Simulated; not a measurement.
# NS (doublet): from Hartree-Fock to the top rungs at distance N1–S2 = 2.698 Å, 6-31G

Aim: climb from Hartree-Fock through coupled cluster and multireference methods for NS (doublet) at one geometry and basis, and see what each rung misses.

Method: 6-31G, core rule «outside noble gas», up to 6 orbitals frozen; program: unnamed code, Gaussian basis.

The runs, in order: UHF; CCSD(T) on ROHF; CCSD(T) on UHF; BCCD(T) on ROHF; CISD; CCSDT(Q) on UHF; CISDTQ; CCSDTQ on UHF; CASSCF and MRCISD+Q, 3 electrons in 3 orbitals; CASSCF and NEVPT2, 3 electrons in 3 orbitals; CASSCF and MRCISD+Q, 11 electrons in 8 orbitals; CASSCF and NEVPT2, 11 electrons in 8 orbitals; Full CI.

35 further runs of the same task are left out: 1 for a mislabelled method, 11 for a known fault of the program, 19 that didn't finish, 4 set aside as unsound or not needed.

## Step 1: The geometry

The geometry derives from a PBE0/def2-TZVP stationary point (not a proven minimum). One bond is set to the value named and the two fragments are kept rigid.

2 atoms, charge 0, spin multiplicity 2.

Atoms are counted from 1 here; the program's logs count them from 0.

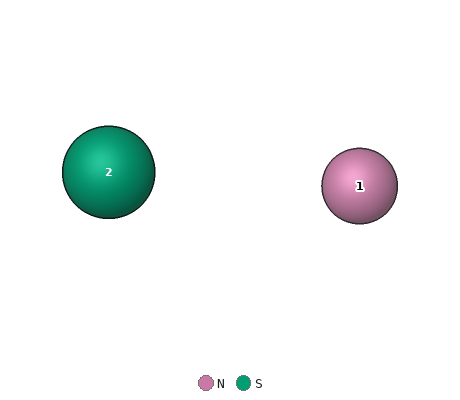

The geometry (nitrogen pink, sulfur teal); atoms are numbered from 1 in the order of the file.

Coordinates:

| atom | x (Å) | y (Å) | z (Å) |
| --- | --- | --- | --- |
| N1 | 0.0000 | 0.0000 | 0.0000 |
| S2 | 0.0000 | 0.0000 | 2.6980 |

In the tables R marks a restricted open-shell determinant and U an unrestricted one; 'pair' is the active space of 3 electrons in 3 orbitals; 'valence' is the active space of 11 electrons in 8 orbitals; energies count from the table's Hartree-Fock row.

## Step 2: UHF

in.yaml

```yaml
crystal:
  periodic: [false, false, false]
  atoms:
    - {symbol: N, position_ang: [0.000000, 0.000000, 0.000000]}
    - {symbol: S, position_ang: [0.000000, 0.000000, 2.698000]}
basis:
  gaussian: {orbitals: 6-31G}
magnetization: {spin_polarized: true, initial_magnetization: 1}
hamiltonian: {xc: hf}
output: {orbitals: {seedname: orbitals}}
```

Run with:

```sh
dft run in.yaml --threads 1 --pin off --events-out ev --progress --plain --max-ram 2393MiB
```

Log:

```text
Functional definition: HF
  name "HF"
  cite "Fock, Z. Phys. 61, 126 (1930) doi:10.1007/BF01340294"
  parent pbe
  exchange = exact_x
  correlation = 0
272 factors; integrals over basis functions are off by at most 1.9e-4 eV
mean field evaluation 1: about -12278.3652 eV, gradient 3.3e1 eV
mean field evaluation 2: about -12278.3981 eV, gradient 3.3e1 eV
mean field evaluation 4: about -12287.1331 eV, gradient 6.1e0 eV
mean field evaluation 8: about -12289.6986 eV, gradient 8.4e-1 eV
mean field evaluation 16: about -12295.5642 eV, gradient 9.9e-1 eV
mean field evaluation 32: about -12295.5733 eV, gradient 3.8e-5 eV
mean field evaluation 64: about -12295.2894 eV, gradient 6.0e-1 eV
mean field evaluation 96: about -12292.0793 eV, gradient 4.8e0 eV
mean field evaluation 128: about -12292.5645 eV, gradient 5.4e0 eV
mean field evaluation 160: about -12289.6360 eV, gradient 7.7e-1 eV
mean field evaluation 192: about -12290.6172 eV, gradient 6.4e0 eV
mean field evaluation 224: about -12293.0086 eV, gradient 6.8e-1 eV
mean field -12295.57349778 eV, -451.8539918044 hartree, gradient 1.6e-5 eV, S^2 2.679528; 11 other end points of the search recorded, 0 dependent functions left out
reference -12295.57349778 eV, -451.8539918044 hartree; 12, 11 occupied and 10, 11 virtual orbitals, 272 factors
Total energy: -12295.57349778 eV, -451.8539918044 hartree
```

Wall time 0.21 s (1 thread of AMD EPYC 9R45, shared host).

From the report: ⟨S²⟩ of the determinant 2.680 (pure doublet: 0.75). The determinant is far from a pure spin state, so its energy mixes those of several spin states (harmless only where they are near-degenerate, as at dissociation).

## Step 3: CCSD(T) on ROHF

in.yaml

```yaml
crystal:
  periodic: [false, false, false]
  atoms:
    - {symbol: N, position_ang: [0.000000, 0.000000, 0.000000]}
    - {symbol: S, position_ang: [0.000000, 0.000000, 2.698000]}
basis:
  gaussian: {orbitals: 6-31G}
magnetization: {spin_polarized: false, initial_magnetization: 1}
correlation: {method: ccsd_t, electrons: outside_noble_gas}
output: {forces: true}
```

Launched as before.

Log, cut to the lines that bear on the results:

```text
Functional definition: HF
  name "HF"
  cite "Fock, Z. Phys. 61, 126 (1930) doi:10.1007/BF01340294"
  parent pbe
[...]
272 factors; integrals over basis functions are off by at most 1.9e-4 eV
[...]
mean field -12290.11437166 eV, -451.6533726197 hartree, gradient 3.4e-6 eV, S^2 0.750000; 29 other end points of the search recorded, 0 dependent functions left out
[...]
determinant -12290.11437166 eV, -451.6533726197 hartree, with singles and doubles -12292.96715277 eV, -451.7582103920 hartree
determinant -12289.79349979 eV, -451.6415807961 hartree, with singles and doubles -12292.57274623 eV, -451.7437162187 hartree
determinant -12289.67287734 eV, -451.6371480029 hartree, with singles and doubles -12292.62202906 eV, -451.7455273294 hartree
determinant -12289.60496461 eV, -451.6346522561 hartree, with singles and doubles -12292.56257356 eV, -451.7433423802 hartree
determinant -12289.29544686 eV, -451.6232776886 hartree, with singles and doubles -12292.17881837 eV, -451.7292396372 hartree
[...]
reference -12289.18636599 eV, -451.6192690406 hartree; 6, 5 occupied and 10, 11 virtual orbitals, 272 factors
second order -3.80884395 eV of doubles, -0.01002814 eV of singles
cycle   1  -3.93867435 eV  change   -8.6e-1 eV  update   1.2e-1
[...]
cycle 118  -5.17874638 eV  change   -7.2e-8 eV  update   5.8e-8
perturbative correction -0.33089693 eV, -0.0121602378 hartree
WARN: in the space of 8 natural orbitals, full CI finds another state of this spin 2.354 eV below this run's state, or below the method's energy where it doesn't find this run's state
WARN: the results are in doubt because among natural orbitals full CI differs from the method by -0.185 eV
[...]
the multipliers restart with 30 DIIS vectors
WARN: the method's energy lies above the unrestricted determinant's, so it is not that of the lowest state
Total energy: -12294.69600930 eV, -451.8217446975 hartree
Atom 0 at     0.000000     0.000000     0.000000 Å, force    -0.000000    -0.000000     1.359912 eV/Å
Atom 1 at     0.000000     0.000000     2.698000 Å, force    -0.000000     0.000000    -1.359912 eV/Å
Dipole moment:     0.000000    -0.000000     0.031191 e Å
In doubt: among natural orbitals full CI differs from the method by -0.185 eV
```

It took 3.3 s on 1 thread of AMD EPYC 9R45, shared host.

From the report: correlation -5.5096 eV; T1 0.071; largest double amplitude 0.41. The program marks this result as in doubt; its last lines say why.

## Step 4: CCSD(T) on UHF

Changes to in.yaml since step 3:

```diff
@@ -7,3 +7,3 @@
   gaussian: {orbitals: 6-31G}
-magnetization: {spin_polarized: false, initial_magnetization: 1}
+magnetization: {spin_polarized: true, initial_magnetization: 1}
 correlation: {method: ccsd_t, electrons: outside_noble_gas}
```

Launched as before.

Log, cut to the lines that bear on the results:

```text
Functional definition: HF
  name "HF"
  cite "Fock, Z. Phys. 61, 126 (1930) doi:10.1007/BF01340294"
  parent pbe
[...]
272 factors; integrals over basis functions are off by at most 1.9e-4 eV
[...]
mean field -12295.57349778 eV, -451.8539918044 hartree, gradient 2.8e-6 eV, S^2 2.679528; 23 other end points of the search recorded, 0 dependent functions left out
determinant -12295.57349778 eV, -451.8539918044 hartree, with singles and doubles -12297.25816122 eV, -451.9159020438 hartree
determinant -12295.20492129 eV, -451.8404468680 hartree, with singles and doubles -12296.81366102 eV, -451.8995669628 hartree
determinant -12293.64251142 eV, -451.7830293646 hartree, with singles and doubles -12296.39144732 eV, -451.8840508955 hartree
determinant -12293.61038874 eV, -451.7818488779 hartree, with singles and doubles -12296.53400829 eV, -451.8892899146 hartree
[...]
determinant -12289.73057293 eV, -451.6392682767 hartree, with singles and doubles -12297.21181304 eV, -451.9141987798 hartree
6 core orbitals not correlated: weight in the atoms' cores, before any rotation towards them, 1.000 or more for the frozen orbitals, at most 0.000 for the correlated occupied ones
reference -12295.57349778 eV, -451.8539918044 hartree; 6, 5 occupied and 10, 11 virtual orbitals, 272 factors
second order -1.28228485 eV of doubles, -0.00000000 eV of singles
cycle   1  -1.71424457 eV  change    1.0e-7 eV  update   3.9e-6
[...]
cycle   2  -1.71424325 eV  change   -3.3e-8 eV  update   1.4e-7
perturbative correction -0.03326384 eV, -0.0012224236 hartree
[...]
Total energy: -12297.32100487 eV, -451.9182115055 hartree
Atom 0 at     0.000000     0.000000     0.000000 Å, force    -0.000000     0.000000     0.450149 eV/Å
Atom 1 at     0.000000     0.000000     2.698000 Å, force    -0.000000    -0.000000    -0.450149 eV/Å
Dipole moment:    -0.000000     0.000000    -0.021289 e Å
```

Run time: 1.2 s. Hardware: 1 thread of AMD EPYC 9R45, shared host.

From the report: ⟨S²⟩ of the determinant 2.680 (pure doublet: 0.75); correlation -1.7475 eV; T1 0.024; largest double amplitude 0.15. The determinant is far from a pure spin state, so its energy mixes those of several spin states (harmless only where they are near-degenerate, as at dissociation).

## Step 5: BCCD(T) on ROHF

in.yaml

```yaml
crystal:
  periodic: [false, false, false]
  atoms:
    - {symbol: N, position_ang: [0.000000, 0.000000, 0.000000]}
    - {symbol: S, position_ang: [0.000000, 0.000000, 2.698000]}
basis:
  gaussian: {orbitals: 6-31G}
magnetization: {spin_polarized: false, initial_magnetization: 1}
correlation: {method: bccd_t, electrons: outside_noble_gas}
```

Launched as before.

Log:

```text
Functional definition: HF
  name "HF"
  cite "Fock, Z. Phys. 61, 126 (1930) doi:10.1007/BF01340294"
  parent pbe
  exchange = exact_x
  correlation = 0
272 factors; integrals over basis functions are off by at most 1.9e-4 eV
mean field evaluation 1: about -12278.2716 eV, gradient 4.4e1 eV
mean field evaluation 2: about -12278.3037 eV, gradient 4.4e1 eV
mean field evaluation 4: about -12283.8309 eV, gradient 3.4e1 eV
mean field evaluation 8: about -12289.0292 eV, gradient 2.2e0 eV
mean field evaluation 16: about -12289.0832 eV, gradient 5.5e-7 eV
mean field evaluation 32: about -12289.1864 eV, gradient 1.6e-6 eV
mean field evaluation 64: about -12290.0664 eV, gradient 4.6e-1 eV
mean field evaluation 96: about -12288.1520 eV, gradient 2.0e1 eV
mean field evaluation 128: about -12285.2971 eV, gradient 2.1e1 eV
mean field evaluation 160: about -12289.3040 eV, gradient 3.4e0 eV
mean field evaluation 192: about -12289.6815 eV, gradient 1.7e-1 eV
mean field evaluation 224: about -12288.3142 eV, gradient 1.0e1 eV
mean field evaluation 256: about -12288.6280 eV, gradient 2.7e0 eV
mean field evaluation 288: about -12289.4285 eV, gradient 3.4e0 eV
mean field evaluation 320: about -12286.7403 eV, gradient 1.6e1 eV
mean field evaluation 352: about -12289.5964 eV, gradient 6.3e-1 eV
mean field evaluation 384: about -12289.7935 eV, gradient 7.3e-3 eV
mean field evaluation 416: about -12289.6729 eV, gradient 1.0e-3 eV
mean field evaluation 448: about -12289.0957 eV, gradient 7.1e-1 eV
mean field evaluation 480: about -12289.6017 eV, gradient 7.5e-1 eV
mean field evaluation 512: about -12288.3305 eV, gradient 5.3e0 eV
mean field evaluation 544: about -12288.6806 eV, gradient 4.5e-3 eV
mean field evaluation 576: about -12284.7264 eV, gradient 1.4e1 eV
mean field evaluation 608: about -12288.6806 eV, gradient 4.1e-2 eV
mean field evaluation 640: about -12289.0832 eV, gradient 3.7e-2 eV
mean field evaluation 672: about -12288.7652 eV, gradient 2.6e-1 eV
mean field evaluation 704: about -12287.8828 eV, gradient 1.8e1 eV
mean field evaluation 736: about -12280.8329 eV, gradient 2.5e1 eV
mean field evaluation 768: about -12289.6412 eV, gradient 1.6e0 eV
mean field evaluation 800: about -12281.4648 eV, gradient 2.3e1 eV
mean field evaluation 832: about -12289.7935 eV, gradient 4.6e-4 eV
mean field evaluation 864: about -12287.3744 eV, gradient 1.6e1 eV
mean field evaluation 896: about -12287.7962 eV, gradient 2.3e-2 eV
mean field evaluation 928: about -12281.8963 eV, gradient 3.4e1 eV
mean field evaluation 960: about -12289.6050 eV, gradient 7.3e-3 eV
mean field evaluation 992: about -12289.0976 eV, gradient 2.5e-1 eV
mean field evaluation 1024: about -12289.1685 eV, gradient 3.1e0 eV
mean field evaluation 1056: about -12288.6697 eV, gradient 1.2e0 eV
mean field evaluation 1088: about -12288.7664 eV, gradient 4.0e-4 eV
mean field evaluation 1120: about -12286.2647 eV, gradient 1.7e1 eV
mean field evaluation 1152: about -12290.1144 eV, gradient 1.9e-2 eV
mean field evaluation 1184: about -12289.6146 eV, gradient 3.7e0 eV
mean field evaluation 1216: about -12289.7935 eV, gradient 5.4e-3 eV
mean field evaluation 1248: about -12289.6729 eV, gradient 9.8e-5 eV
mean field evaluation 1280: about -12289.2441 eV, gradient 1.1e-1 eV
mean field evaluation 1312: about -12288.7664 eV, gradient 6.6e-3 eV
mean field evaluation 1344: about -12283.6085 eV, gradient 2.4e1 eV
mean field evaluation 1376: about -12289.7935 eV, gradient 7.4e-4 eV
mean field evaluation 1408: about -12289.2402 eV, gradient 7.1e-1 eV
mean field evaluation 1440: about -12286.6899 eV, gradient 1.1e1 eV
mean field evaluation 1472: about -12286.9319 eV, gradient 1.0e0 eV
mean field evaluation 1504: about -12289.0773 eV, gradient 1.3e0 eV
mean field evaluation 1536: about -12280.9698 eV, gradient 3.8e1 eV
mean field evaluation 1568: about -12286.7949 eV, gradient 7.3e-4 eV
mean field evaluation 1600: about -12286.8936 eV, gradient 5.2e-1 eV
mean field -12290.11437166 eV, -451.6533726197 hartree, gradient 3.4e-6 eV, S^2 0.750000; 29 other end points of the search recorded, 0 dependent functions left out
[... 6 lines left out ...]
determinant -12290.11437166 eV, -451.6533726197 hartree, with singles and doubles -12292.96715277 eV, -451.7582103920 hartree
determinant -12289.79349979 eV, -451.6415807961 hartree, with singles and doubles -12292.57274623 eV, -451.7437162187 hartree
determinant -12289.67287734 eV, -451.6371480029 hartree, with singles and doubles -12292.62202906 eV, -451.7455273294 hartree
determinant -12289.60496461 eV, -451.6346522561 hartree, with singles and doubles -12292.56257356 eV, -451.7433423802 hartree
determinant -12289.29544686 eV, -451.6232776886 hartree, with singles and doubles -12292.17881837 eV, -451.7292396372 hartree
determinant -12289.24427818 eV, -451.6213972741 hartree, with singles and doubles -12292.16391335 eV, -451.7286918875 hartree
determinant -12289.18636599 eV, -451.6192690406 hartree, with singles and doubles -12294.18013907 eV, -451.8027868162 hartree
determinant -12289.09841062 eV, -451.6160367404 hartree, with singles and doubles -12292.14220028 eV, -451.7278939471 hartree
determinant -12289.08324561 eV, -451.6154794364 hartree, with singles and doubles -12294.00741598 eV, -451.7964393597 hartree
determinant -12288.76644416 eV, -451.6038371978 hartree, with singles and doubles -12291.51152545 eV, -451.7047170746 hartree
determinant -12288.68062617 eV, -451.6006834450 hartree, with singles and doubles -12291.33919676 eV, -451.6983841119 hartree
determinant -12287.89407310 eV, -451.5717781526 hartree, with singles and doubles -12293.28871418 eV, -451.7700275557 hartree
determinant -12287.79623164 eV, -451.5681825455 hartree, with singles and doubles -12292.72724265 eV, -451.7493938576 hartree
determinant -12287.08684013 eV, -451.5421128881 hartree, with singles and doubles -12294.71254003 eV, -451.8223521906 hartree
determinant -12286.93964314 eV, -451.5367034986 hartree, with singles and doubles -12292.63611920 eV, -451.7460451325 hartree
determinant -12286.79491014 eV, -451.5313846588 hartree, with singles and doubles -12292.74539476 eV, -451.7500609355 hartree
determinant -12289.18636599 eV, -451.6192690406 hartree, with singles and doubles -12294.36511867 eV, -451.8095846911 hartree
determinant -12287.08684013 eV, -451.5421128881 hartree, with no singles and doubles
[... 1 line left out ...]
unrestricted determinant -12295.57349778 eV, -451.8539918044 hartree, S^2 2.6795
6 core orbitals not correlated: weight in the atoms' cores, before any rotation towards them, 1.000 or more for the frozen orbitals, at most 0.000 for the correlated occupied ones
[... 1 line left out ...]
second order -3.80884395 eV of doubles, -0.01002814 eV of singles
[... 299 lines left out ...]
the amplitudes didn't converge, or were refused; trying again from first-order amplitudes
[... 299 lines left out ...]
Error: not converged in 300 cycles: update norm 9.442e-5, energy change 4.190e-5 eV, smallest ratio of the change in the update to the step in singles and doubles: 2.0e-2
```

It took 4.2 s on 1 thread of AMD EPYC 9R45, shared host.

The run did not converge; it gives no energy for the table.

## Step 6: CISD

Changes to in.yaml since step 5:

```diff
@@ -8,2 +8,2 @@
 magnetization: {spin_polarized: false, initial_magnetization: 1}
-correlation: {method: bccd_t, electrons: outside_noble_gas}
+correlation: {active_space: {ras: {orbitals: [5, 1, 10], electrons: 11, max_holes: 2, max_particles: 2}, fixed_orbitals: true}}
```

Same command.

Log, cut to the lines that bear on the results:

```text
Functional definition: HF
  name "HF"
  cite "Fock, Z. Phys. 61, 126 (1930) doi:10.1007/BF01340294"
  parent pbe
[...]
272 factors; integrals over basis functions are off by at most 1.9e-4 eV
[...]
mean field -12290.11437166 eV, -451.6533726197 hartree, gradient 3.4e-6 eV, S^2 0.750000; 20 other end points of the search recorded, 0 dependent functions left out
reference -12290.11437166 eV, -451.6533726197 hartree; 12, 11 occupied and 10, 11 virtual orbitals, 272 factors
state -12295.62476982 eV, -451.8558760172 hartree
Total energy: -12295.62476982 eV, -451.8558760172 hartree
```

Wall time 0.54 s (1 thread of AMD EPYC 9R45, shared host).

From the report: 1,886 determinants.

## Step 7: CCSDT(Q) on UHF

in.yaml

```yaml
crystal:
  periodic: [false, false, false]
  atoms:
    - {symbol: N, position_ang: [0.000000, 0.000000, 0.000000]}
    - {symbol: S, position_ang: [0.000000, 0.000000, 2.698000]}
basis:
  gaussian: {orbitals: 6-31G}
magnetization: {spin_polarized: true, initial_magnetization: 1}
correlation: {method: ccsdt_q, electrons: outside_noble_gas}
```

Same command.

Log, cut to the lines that bear on the results:

```text
Functional definition: HF
  name "HF"
  cite "Fock, Z. Phys. 61, 126 (1930) doi:10.1007/BF01340294"
  parent pbe
[...]
447 factors; integrals over basis functions are off by at most 5.4e-8 eV
[...]
mean field -12295.57360174 eV, -451.8539956248 hartree, gradient 2.8e-6 eV, S^2 2.679529; 23 other end points of the search recorded, 0 dependent functions left out
determinant -12295.57360174 eV, -451.8539956248 hartree, with singles and doubles -12297.25823255 eV, -451.9159046652 hartree
determinant -12295.20503117 eV, -451.8404509064 hartree, with singles and doubles -12296.81375342 eV, -451.8995703586 hartree
determinant -12293.64265384 eV, -451.7830345983 hartree, with singles and doubles -12296.39156516 eV, -451.8840552262 hartree
determinant -12293.61053572 eV, -451.7818542791 hartree, with singles and doubles -12296.53415665 eV, -451.8892953665 hartree
[...]
determinant -12295.57360174 eV, -451.8539956248 hartree, with singles and doubles -12297.28780277 eV, -451.9169913506 hartree
determinant -12295.20503117 eV, -451.8404509064 hartree, with singles and doubles -12296.81476202 eV, -451.8996074238 hartree
determinant -12289.73071749 eV, -451.6392735891 hartree, with singles and doubles -12297.21187697 eV, -451.9142011291 hartree
6 core orbitals not correlated: weight in the atoms' cores, before any rotation towards them, 1.000 or more for the frozen orbitals, at most 0.000 for the correlated occupied ones
reference -12295.57360174 eV, -451.8539956248 hartree; 6, 5 occupied and 10, 11 virtual orbitals, 447 factors
second order -1.28229137 eV of doubles, -0.00000000 eV of singles
cycle   1  -1.53592907 eV  change   -2.5e-1 eV  update   4.2e-2
[...]
cycle  14  -1.79789325 eV  change   -3.1e-7 eV  update   1.0e-7
perturbative correction -0.00525425 eV, -0.0001930901 hartree
Total energy: -12297.37674924 eV, -451.9202600733 hartree
```

Wall time 7 s (1 thread of AMD EPYC 9R45, shared host).

From the report: ⟨S²⟩ of the determinant 2.680 (pure doublet: 0.75); correlation -1.8031 eV; T1 0.037; largest double amplitude 0.28. The determinant is far from a pure spin state, so its energy mixes those of several spin states (harmless only where they are near-degenerate, as at dissociation).

## Step 8: CISDTQ

in.yaml

```yaml
crystal:
  periodic: [false, false, false]
  atoms:
    - {symbol: N, position_ang: [0.000000, 0.000000, 0.000000]}
    - {symbol: S, position_ang: [0.000000, 0.000000, 2.698000]}
basis:
  gaussian: {orbitals: 6-31G}
magnetization: {spin_polarized: false, initial_magnetization: 1}
correlation: {active_space: {ras: {orbitals: [5, 1, 10], electrons: 11, max_holes: 4, max_particles: 4}, fixed_orbitals: true}}
```

The command is unchanged.

Log, cut to the lines that bear on the results:

```text
Functional definition: HF
  name "HF"
  cite "Fock, Z. Phys. 61, 126 (1930) doi:10.1007/BF01340294"
  parent pbe
[...]
272 factors; integrals over basis functions are off by at most 1.9e-4 eV
[...]
mean field -12290.11437166 eV, -451.6533726197 hartree, gradient 3.4e-6 eV, S^2 0.750000; 20 other end points of the search recorded, 0 dependent functions left out
reference -12290.11437166 eV, -451.6533726197 hartree; 12, 11 occupied and 10, 11 virtual orbitals, 272 factors
state -12297.34436536 eV, -451.9190699876 hartree
Total energy: -12297.34436536 eV, -451.9190699876 hartree
```

Wall time 8.5 s (1 thread of AMD EPYC 9R45, shared host).

From the report: 230,954 determinants.

(Part 1 of 2 ends here.)
